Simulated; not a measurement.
# Run report: NiSi, geometry relaxation (part 1 of 2)

NiSi (4 atoms in the cell), computed with DFT PBEsol, scalar-relativistic, plane waves, PAW, no spin polarisation.

The structure derives from a Materials Project entry. Figures and captions count atoms from 1; the log counts them from 0 in places.

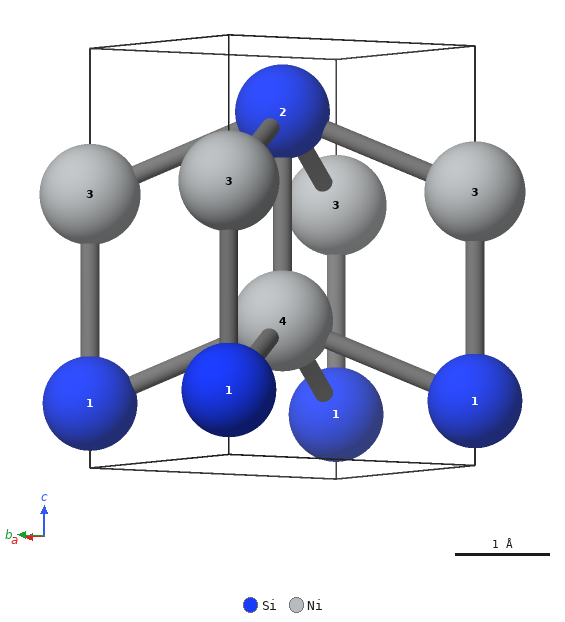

The input geometry (ball-and-stick view of the cell of the calculation, seen at an oblique angle; atoms are numbered from 1 in the order of the input).

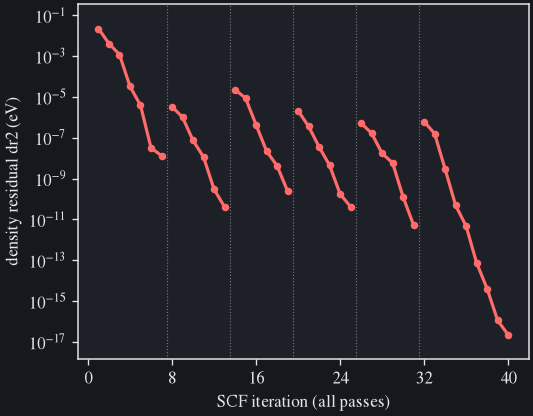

Convergence of the self-consistent field: density residual dr2 against the SCF iteration. The dotted lines part the SCF passes of the relaxation: geometry steps, rejected trials and re-solves on a re-selected basis. The 6 passes take 6 to 9 iterations each, 40 in all.

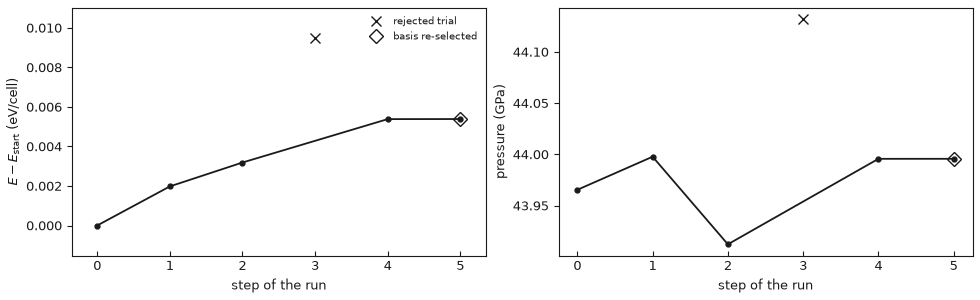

Progress of the relaxation, step by step (the first geometry is step 0 here and step 1 in the log). After 4 geometry steps the energy has risen by 5.4 meV per cell of the calculation. With the target pressure of 44 GPa, the enthalpy E + pV changes by −0.5 meV per cell of the calculation. Largest force component: 0.032 eV/Å at the start, 0.00042 eV/Å at the end. The pressure goes from 43.97 to 44.00 GPa. The line search rejected the trial step at point 3 (counted from 0) and went back. No atom moves by more than 0.005 Å relative to the cell. Cell: a 2.658 → 2.647 Å (−0.4 %), b 3.192 → 3.206 Å (+0.4 %), c 4.516 → 4.514 Å (−0.1 %). Volume −0.1 %. The space group stays Pmmn (No. 59). A last SCF at the same geometry on a re-selected plane-wave basis shifts the energy by +0.0 meV per cell of the calculation.

The input that produced these results follows, with the program's output.

## The input
```yaml
crystal:
  lattice:
    - [2.6584876844, 0.0, 0.0]
    - [0.0, 3.1924640432, 0.0]
    - [0.0, 0.0, 4.5163517352]
  atoms:
    - { symbol: Si, position: [0.0, 0.0, 0.1538959856] }
    - { symbol: Si, position: [0.5, 0.5, 0.8461040144] }
    - { symbol: Ni, position: [0.0, 0.0, 0.652140405] }
    - { symbol: Ni, position: [0.5, 0.5, 0.347859595] }
basis:
  ecutwfc: 420
kpoints:
  mp_grid: { grid: [16, 14, 10] }
hamiltonian:
  xc: pbesol
scf:
  occupations: { method: fermi_dirac, width: 0.1 }
output:
  forces: true
  stress: true
  eigenvalues: true
relax:
  adjacent_minimum: "off"
  f_tol: 0.002
  max_steps: 60
  cell: { stress_tol: 0.022, p_target: 44.0 }
```

Launched with:
```bash
dft run input.yaml --threads 2 --pin off --max-ram 5120MiB --backend cpu --events-out ev --progress --plain --runs-dir out
```

## What the program printed
```
Engine: dft, aarch64-unknown-linux-gnu
Pseudopotentials: kind: paw
Pseudopotential: Si, paw, valence charge 4, recommended cutoff 420 eV (normal), Si.paw
Pseudopotential: Ni, paw, valence charge 18, recommended cutoff 420 eV (normal), Ni.paw
Functional definition: PBEsol
  exchange = pbesol_x
  correlation = pbesol_c
Crystal: 4 atoms, lattice volume = 38.331 Å³
Basis set: ecut = 420 eV, 753 PW (Γ), exchange–correlation on 36×48×64 points (8 copies of the dense FFT grid, shifted against one another)
Bands: 27, of which v1, the nominal top of the filled ones, is band 22 counted from 1 (21 counted from 0)
Symmetry: 8 space group operations
Space group: Pmmn (ITA 59), of the structure as read, at distance tolerance 3.4e-5 Å
k-points: 432 of 2240
Non-local potential: Si, projectors of the file, l = 0: 2, l = 1: 2, l = 2: 2
Non-local potential: Ni, projectors of the file, l = 0: 3, l = 1: 2, l = 2: 3, l = 3: 1
PAW form: soft (Blöchl's): semilocal exchange-correlation on the pseudo side does not see the compensation charge
PAW frozen core: Si, regenerated for the run's functional, and the local potential with it (the file was generated under x = pbe(κ = 0.804, μ = 0.2195149727645171), c = pbe(β = 0.06672455060314922))
PAW frozen core: Ni, regenerated for the run's functional, and the local potential with it (the file was generated under x = pbe(κ = 0.804, μ = 0.2195149727645171), c = pbe(β = 0.06672455060314922))
PAW one-centre angular grid: Si, 110 points (default); XC on 64 Gauss nodes
PAW one-centre angular grid: Ni, 590 points (default); XC on 64 Gauss nodes
Initial density: superposition of atomic densities (neutral atoms: chi_scale 0, normalization atom), corrected by the library's trained network
Initial wavefunctions: pseudopotential atomic-orbital guess
Functional: x = pbesol(κ = 0.804, μ = 0.12345679012345678), c = pbesol(β = 0.046)
SCF iter   1: F=—  HF=-12854.333090 eV  |F-HF|=—  |Δ(HF+E_count)|=         —  Δρ=1.12e-2  dr2=2.25e-2  ethr=1.77e-3  ⟨swp⟩=5.3  Hψ=49274  notcnv=0
preconditioner: auto → Kerker (q_TF=auto, 2.792 Å⁻¹)  [metal: Δε(μ)=0.004 eV  Ē_g=8.824 eV  σ=0.100 eV  W_gap=0.01  n_scr=16 (ndim 8)  ℏωp=31.7 eV  f_vac=0.000  D(μ)=0.76/eV (n_scr^D=2)]
SCF iter   2: F=—  HF=-12854.327676 eV  |F-HF|=—  |Δ(HF+E_count)|=   5.41e-3  Δρ=3.39e-3  dr2=4.16e-3  ethr=5.12e-5  ⟨swp⟩=2.1  Hψ=24568  notcnv=0  defer=16
SCF iter   3: F=—  HF=-12854.326903 eV  |F-HF|=—  |Δ(HF+E_count)|=   7.73e-4  Δρ=1.45e-3  dr2=1.21e-3  ethr=9.45e-6  ⟨swp⟩=1.0  Hψ=11733  notcnv=0  defer=16
SCF iter   4: F=—  HF=-12854.326571 eV  |F-HF|=—  |Δ(HF+E_count)|=   3.32e-4  Δρ=2.80e-4  dr2=3.32e-5  ethr=2.75e-6  ⟨swp⟩=2.1  Hψ=16996  notcnv=0  defer=16
SCF iter   5: F=—  HF=-12854.326556 eV  |F-HF|=—  |Δ(HF+E_count)|=   1.47e-5  Δρ=8.71e-5  dr2=3.94e-6  ethr=7.55e-8  ⟨swp⟩=2.3  Hψ=18715  notcnv=0  defer=16
SCF iter   6: F=—  HF=-12854.326555 eV  |F-HF|=—  |Δ(HF+E_count)|=   7.32e-7  Δρ=1.25e-5  dr2=3.25e-8  ethr=2.27e-10  ⟨swp⟩=4.7  Hψ=57136  notcnv=0
SCF iter   7: F=-12854.326555 eV  HF=-12854.326555 eV  |F-HF|=7.48e-9  |Δ(HF+E_count)|=   1.20e-8  Δρ=7.05e-6  dr2=1.33e-8  ethr=7.40e-11  ⟨swp⟩=4.4  Hψ=44677  notcnv=0
SCF 1 converged in 7 iterations: F = -12854.326555 eV  dr2 = 1.33e-8
  greatest PAW one-centre occupation: 1.001 electrons in one spin orbital (limit 2), on the Ni atom at site 3 (counted from 0), in its partial waves of l = 1
relax step   1: F+E_penalty+E_count = -12854.32655547 eV  Δ(F+E_penalty+E_count) = +0.000e0 eV  max|allowed force component| = 3.184e-2 eV/Å  Δτ_max = 0.0000 Å  P = +43.965 GPa  Ω = 38.331 Å³  (7 SCF iters, dr2 threshold 1.00e-7 eV, accepted)
Crystal: 4 atoms, lattice volume = 38.323 Å³
Initial density: handed on by an earlier stage of this run
Initial wavefunctions: those handed on with the density
iter 1 solved again at ethr=7.97e-9 eV; its pass at ethr=3.10e-3 eV (dr2=3.51e-6 eV) is discarded
SCF iter   1: F=—  HF=-12854.324590 eV  |F-HF|=—  |Δ(HF+E_count)|=         —  Δρ=1.65e-4  dr2=3.39e-6  ethr=7.97e-9  ⟨swp⟩=3.0  Hψ=65041  notcnv=0
preconditioner: auto → Kerker (q_TF=auto, 2.792 Å⁻¹)  [metal: Δε(μ)=0.014 eV  Ē_g=8.822 eV  σ=0.100 eV  W_gap=0.04  n_scr=16 (ndim 8)  ℏωp=31.7 eV  f_vac=0.000  D(μ)=0.76/eV (n_scr^D=2)]
SCF iter   2: F=—  HF=-12854.324577 eV  |F-HF|=—  |Δ(HF+E_count)|=   1.29e-5  Δρ=8.28e-5  dr2=1.02e-6  ethr=7.70e-9  ⟨swp⟩=1.0  Hψ=11664  notcnv=0
iter 3 did not close the SCF: its close was put off for the readings that it lacked (scf_convergence_deferred on its scf_iter line)
SCF iter   3: F=-12854.324577 eV  HF=-12854.324577 eV  |F-HF|=6.09e-8  |Δ(HF+E_count)|=   2.49e-7  Δρ=1.48e-5  dr2=7.52e-8  ethr=2.31e-9  ⟨swp⟩=2.3  Hψ=17678  notcnv=0
iter 4 did not close the SCF: its close was put off for the readings that it lacked (scf_convergence_deferred on its scf_iter line)
SCF iter   4: F=-12854.324577 eV  HF=-12854.324577 eV  |F-HF|=9.18e-9  |Δ(HF+E_count)|=   1.59e-8  Δρ=6.64e-6  dr2=1.15e-8  ethr=1.71e-10  ⟨swp⟩=2.4  Hψ=17571  notcnv=0
iter 5 did not close the SCF: its close was put off for the readings that it lacked (scf_convergence_deferred on its scf_iter line)
SCF iter   5: F=-12854.324577 eV  HF=-12854.324577 eV  |F-HF|=1.76e-10  |Δ(HF+E_count)|=   2.95e-9  Δρ=9.26e-7  dr2=3.07e-10  ethr=2.61e-11  ⟨swp⟩=2.1  Hψ=17134  notcnv=0
SCF iter   6: F=-12854.324577 eV  HF=-12854.324577 eV  |F-HF|=2.18e-11  |Δ(HF+E_count)|=  6.91e-11  Δρ=3.58e-7  dr2=4.12e-11  ethr=1.00e-12  ⟨swp⟩=1.3  Hψ=34286  notcnv=0
SCF 2 converged in 6 iterations: F = -12854.324577 eV  dr2 = 4.12e-11
relax step   2: F+E_penalty+E_count = -12854.32457688 eV  Δ(F+E_penalty+E_count) = +1.979e-3 eV  max|allowed force component| = 1.692e-2 eV/Å  Δτ_max = 0.0004 Å  P = +43.998 GPa  Ω = 38.323 Å³  energy of the carried Pulay correction = +4.167e-6 eV  (6 SCF iters, dr2 threshold 4.00e-7 eV, accepted)
Crystal: 4 atoms, lattice volume = 38.317 Å³
Basis set: ecut = 420 eV, 757 PW (Γ), exchange–correlation on 36×48×64 points (8 copies of the dense FFT grid, shifted against one another)
iter 1 solved again at ethr=4.78e-8 eV; its pass at ethr=3.10e-3 eV (dr2=2.10e-5 eV) is discarded
SCF iter   1: F=—  HF=-12854.323393 eV  |F-HF|=—  |Δ(HF+E_count)|=         —  Δρ=4.65e-4  dr2=2.29e-5  ethr=4.78e-8  ⟨swp⟩=3.0  Hψ=66291  notcnv=0
preconditioner: auto → Kerker (q_TF=auto, 2.792 Å⁻¹)  [metal: Δε(μ)=0.004 eV  Ē_g=8.825 eV  σ=0.100 eV  W_gap=0.01  n_scr=16 (ndim 8)  ℏωp=31.7 eV  f_vac=0.000  D(μ)=0.74/eV (n_scr^D=2)]
SCF iter   2: F=—  HF=-12854.323371 eV  |F-HF|=—  |Δ(HF+E_count)|=   2.22e-5  Δρ=2.46e-4  dr2=8.93e-6  ethr=4.78e-8  ⟨swp⟩=1.0  Hψ=11664  notcnv=0
SCF iter   3: F=—  HF=-12854.323368 eV  |F-HF|=—  |Δ(HF+E_count)|=   2.37e-6  Δρ=3.04e-5  dr2=4.41e-7  ethr=2.03e-8  ⟨swp⟩=2.4  Hψ=17148  notcnv=0
iter 4 did not close the SCF: its close was put off for the readings that it lacked (scf_convergence_deferred on its scf_iter line)
SCF iter   4: F=-12854.323368 eV  HF=-12854.323368 eV  |F-HF|=2.18e-8  |Δ(HF+E_count)|=   1.14e-7  Δρ=7.04e-6  dr2=2.25e-8  ethr=1.00e-9  ⟨swp⟩=2.3  Hψ=17637  notcnv=0
iter 5 did not close the SCF: its close was put off for the readings that it lacked (scf_convergence_deferred on its scf_iter line)
SCF iter   5: F=-12854.323368 eV  HF=-12854.323368 eV  |F-HF|=5.05e-9  |Δ(HF+E_count)|=   4.70e-9  Δρ=4.70e-6  dr2=4.29e-9  ethr=5.12e-11  ⟨swp⟩=2.3  Hψ=18736  notcnv=0
SCF iter   6: F=-12854.323368 eV  HF=-12854.323368 eV  |F-HF|=1.80e-10  |Δ(HF+E_count)|=   1.06e-9  Δρ=8.39e-7  dr2=2.47e-10  ethr=9.74e-12  ⟨swp⟩=1.5  Hψ=34736  notcnv=0
SCF 3 converged in 6 iterations: F = -12854.323368 eV  dr2 = 2.47e-10
relax step   3: F+E_penalty+E_count = -12854.32336803 eV  Δ(F+E_penalty+E_count) = +1.209e-3 eV  max|allowed force component| = 2.936e-3 eV/Å  Δτ_max = 0.0001 Å  P = +43.912 GPa  Ω = 38.317 Å³  energy of the carried Pulay correction = +6.911e-6 eV  (6 SCF iters, dr2 threshold 3.83e-7 eV, accepted)
Crystal: 4 atoms, lattice volume = 38.294 Å³
iter 1 solved again at ethr=6.48e-9 eV; its pass at ethr=3.10e-3 eV (dr2=2.85e-6 eV) is discarded
SCF iter   1: F=—  HF=-12854.317063 eV  |F-HF|=—  |Δ(HF+E_count)|=         —  Δρ=9.52e-5  dr2=2.14e-6  ethr=6.48e-9  ⟨swp⟩=2.2  Hψ=56887  notcnv=0
preconditioner: auto → Kerker (q_TF=auto, 2.792 Å⁻¹)  [metal: Δε(μ)=0.003 eV  Ē_g=8.829 eV  σ=0.100 eV  W_gap=0.01  n_scr=16 (ndim 8)  ℏωp=31.8 eV  f_vac=0.000  D(μ)=0.74/eV (n_scr^D=2)]
SCF iter   2: F=—  HF=-12854.317046 eV  |F-HF|=—  |Δ(HF+E_count)|=   1.66e-5  Δρ=3.87e-5  dr2=3.67e-7  ethr=4.86e-9  ⟨swp⟩=1.0  Hψ=11665  notcnv=0
iter 3 did not close the SCF: its close was put off for the readings that it lacked (scf_convergence_deferred on its scf_iter line)
SCF iter   3: F=-12854.317046 eV  HF=-12854.317046 eV  |F-HF|=3.37e-8  |Δ(HF+E_count)|=   7.93e-8  Δρ=1.00e-5  dr2=3.62e-8  ethr=8.33e-10  ⟨swp⟩=2.1  Hψ=17801  notcnv=0
iter 4 did not close the SCF: its close was put off for the readings that it lacked (scf_convergence_deferred on its scf_iter line)
SCF iter   4: F=-12854.317046 eV  HF=-12854.317046 eV  |F-HF|=2.20e-9  |Δ(HF+E_count)|=   2.77e-9  Δρ=4.46e-6  dr2=4.54e-9  ethr=8.22e-11  ⟨swp⟩=2.3  Hψ=16301  notcnv=0
iter 5 did not close the SCF: its close was put off for the readings that it lacked (scf_convergence_deferred on its scf_iter line)
SCF iter   5: F=-12854.317046 eV  HF=-12854.317046 eV  |F-HF|=1.07e-10  |Δ(HF+E_count)|=  9.13e-10  Δρ=6.26e-7  dr2=1.79e-10  ethr=1.03e-11  ⟨swp⟩=2.6  Hψ=18885  notcnv=0
SCF iter   6: F=-12854.317046 eV  HF=-12854.317046 eV  |F-HF|=3.09e-11  |Δ(HF+E_count)|=  3.27e-11  Δρ=2.92e-7  dr2=4.23e-11  ethr=1.00e-12  ⟨swp⟩=2.0  Hψ=27518  notcnv=0
SCF 4 converged in 6 iterations: F = -12854.317046 eV  dr2 = 4.23e-11
```

The PBEsol cell relaxation behind this (4 atoms in its input) took 83 s (wall time) on 2 threads of Arm Neoverse V1, with a peak memory of 0.62 GiB. The host was shared, and the program was a development build.
